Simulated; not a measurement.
## Geometry relaxation, with input and output: NH₃

NH₃, computed with RKS PBE0-D4/def2-TZVP.

Figures and captions count atoms from 1; the log counts them from 0 in places.

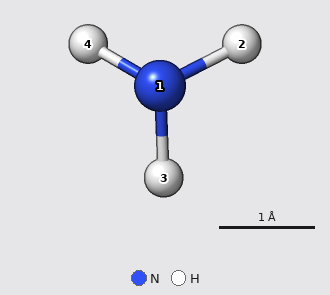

**Figure 1.** The structure as given in the input (ball-and-stick view, seen on its broad side; atoms are numbered from 1 in the order of the input). Bond lengths as drawn: H–N 1.01 Å.

Input
```yaml
crystal:
  periodic: [false, false, false]
  atoms:
    - {symbol: N, position_ang: [-0.014402, 0.076304, -1.943512]}
    - {symbol: H, position_ang: [0.914097, -0.223928, -2.216131]}
    - {symbol: H, position_ang: [-0.670792, -0.405052, -2.546777]}
    - {symbol: H, position_ang: [-0.083670, 1.064052, -2.158269]}
basis:
  gaussian: {orbitals: def2-TZVP}
hamiltonian: {xc: pbe0, dispersion: d4}
relax: {f_tol: 0.005, max_steps: 200}
```

Run on 4 threads of Intel Xeon, 31 GiB of memory available, shared host.

Command:
```bash
dft run in.yaml --threads 4 --pin off --events-out ev --progress --plain --max-ram 9574MiB
```

What the program printed
```
Functional definition: PBE0
  name "PBE0"
  cite "Adamo & Barone, J. Chem. Phys. 110, 6158 (1999) doi:10.1063/1.478522"
  cite "Perdew, Burke & Ernzerhof, Phys. Rev. Lett. 77, 3865 (1996) doi:10.1103/PhysRevLett.77.3865"
  parent pbe
  parameter a = 0.25
  parameter kappa = 0.804
  parameter beta = 0.06672455060314922
  exchange = (1 - a)*pbe_x(kappa = kappa, mu = beta*pi^2/3) + a*exact_x
  correlation = pbe_c(beta = beta)
287 factors; their error is unknown
mean field evaluation 1: about -1532.4663 eV, gradient 5.4e1 eV
mean field evaluation 2: about -1528.0154 eV, gradient 6.8e1 eV
mean field evaluation 4: about -1537.8010 eV, gradient 1.4e-1 eV
mean field evaluation 8: about -1537.7992 eV, gradient 2.2e-1 eV
mean field -1537.79927882 eV, -56.5130811389 hartree, gradient 2.3e-5 eV, S^2 0.000000; 0 other end points of the search recorded, 0 dependent functions left out
the calculation of the forces begins
reference -1537.79929510 eV, -56.5130817372 hartree; 5, 5 occupied and 44, 44 virtual orbitals, 287 factors
relax step   1: F+E_penalty+E_count = -1537.80839813 eV  Δ(F+E_penalty+E_count) = +0.000e0 eV  max|allowed force component| = 2.703e-2 eV/Å  Δτ_max = 0.0000 Å  (21 SCF iters, accepted)
these checks for a lower state are left out or cut short: starts, cluster_reference, orbital_swaps, neighbouring_geometries, increment
287 factors; their error is unknown
mean field evaluation 16: about -1537.8010 eV, gradient 5.5e-5 eV
mean field -1537.79930764 eV, -56.5130821978 hartree, gradient 8.6e-6 eV, S^2 0.000000; 0 other end points of the search recorded, 0 dependent functions left out
the calculation of the forces begins
reference -1537.79932391 eV, -56.5130827960 hartree; 5, 5 occupied and 44, 44 virtual orbitals, 287 factors
relax step   2: F+E_penalty+E_count = -1537.80842461 eV  Δ(F+E_penalty+E_count) = -2.648e-5 eV  max|allowed force component| = 9.217e-3 eV/Å  Δτ_max = 0.0007 Å  (25 SCF iters, accepted)
these checks for a lower state are left out or cut short: starts, cluster_reference, orbital_swaps, neighbouring_geometries, increment
287 factors; their error is unknown
mean field -1537.79931091 eV, -56.5130823183 hartree, gradient 8.6e-6 eV, S^2 0.000000; 0 other end points of the search recorded, 0 dependent functions left out
the calculation of the forces begins
reference -1537.79932719 eV, -56.5130829165 hartree; 5, 5 occupied and 44, 44 virtual orbitals, 287 factors
relax step   3: F+E_penalty+E_count = -1537.80842699 eV  Δ(F+E_penalty+E_count) = -2.374e-6 eV  max|allowed force component| = 2.252e-3 eV/Å  Δτ_max = 0.0002 Å  (26 SCF iters, accepted)
287 factors; their error is unknown
mean field evaluation 32: about -1537.7993 eV, gradient 4.9e-5 eV
```

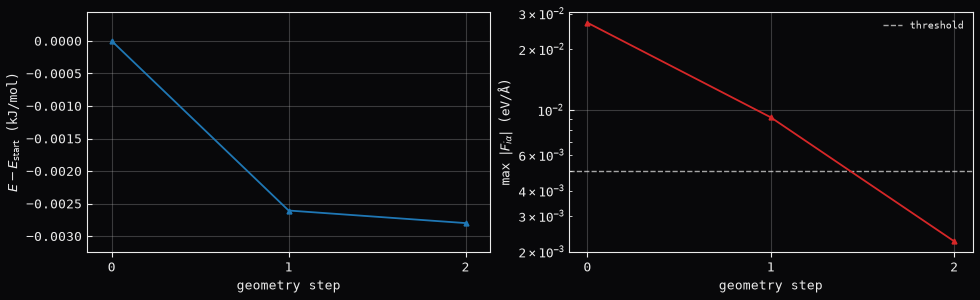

**Figure 2.** Progress of the relaxation, step by step (the first geometry is step 0 here and step 1 in the log). Over 2 geometry steps the energy falls by next to nothing (0.0 kJ/mol). Largest force component: 0.027 eV/Å at the start, 0.0023 eV/Å at the end. No atom moves by more than 0.005 Å after the best rigid fit.

```
mean field -1537.79931091 eV, -56.5130823183 hartree, gradient 8.6e-6 eV, S^2 0.000000; 1 other end points of the search recorded, 0 dependent functions left out
the calculation of the forces begins
reference -1537.79932719 eV, -56.5130829165 hartree; 5, 5 occupied and 44, 44 virtual orbitals, 287 factors
Total energy: -1537.80844326 eV, -56.5134179259 hartree
Atom 0 at    -0.014585     0.076176    -1.943684 Å, force    -0.000645    -0.000366    -0.002252 eV/Å
Atom 1 at     0.913562    -0.223245    -2.216101 Å, force     0.000502     0.000262     0.000648 eV/Å
Atom 2 at    -0.670609    -0.404930    -2.546610 Å, force    -0.000275    -0.000271     0.000939 eV/Å
Atom 3 at    -0.083135     1.063376    -2.158294 Å, force     0.000418     0.000375     0.000665 eV/Å
Dipole moment:     0.063688     0.064653    -0.340900 e Å
```

Trajectory as extended XYZ (Å, eV, eV/Å), 3 frames, from step=1 to step=3
```
4
Properties=species:S:1:pos:R:3:forces:R:3 step=1 energy=-1537.80840
N    -0.0144    0.0763   -1.9435    0.0000   0.0012  -0.0259
H     0.9141   -0.2239   -2.2161   -0.0239   0.0151   0.0063
H    -0.6708   -0.4051   -2.5468    0.0150   0.0108   0.0152
H    -0.0837    1.0641   -2.1583    0.0090  -0.0270   0.0045
4
Properties=species:S:1:pos:R:3:forces:R:3 step=2 energy=-1537.80842
N    -0.0145    0.0762   -1.9435   -0.0019  -0.0010  -0.0092
H     0.9136   -0.2234   -2.2161   -0.0044   0.0042   0.0022
H    -0.6706   -0.4049   -2.5467    0.0032   0.0022   0.0051
H    -0.0833    1.0635   -2.1583    0.0031  -0.0054   0.0019
4
Properties=species:S:1:pos:R:3:forces:R:3 step=3 energy=-1537.80843
N    -0.0146    0.0762   -1.9437   -0.0006  -0.0004  -0.0023
H     0.9136   -0.2232   -2.2161    0.0005   0.0003   0.0006
H    -0.6706   -0.4049   -2.5466   -0.0003  -0.0003   0.0009
H    -0.0831    1.0634   -2.1583    0.0004   0.0004   0.0007
```

Results in brief

| quantity | value |
| --- | --- |
| outcome | converged |
| total energy | −1537.8084 eV |
| mean-field energy | −1537.7993 eV |
| dispersion energy | −0.0091 eV |
| SCF solution under orbital rotations | stable |
| largest force (length of the vector) at the end | 0.002 eV/Å |
| dipole moment | 1.69 D |
| peak memory | 0.52 GiB |

The PBE0-D4/def2-TZVP relaxation behind this (4 atoms in its input) took 0.45 s of wall time on 4 threads of Intel Xeon 6975P-C. The machine was shared, so the time is rough. The program was a development build.
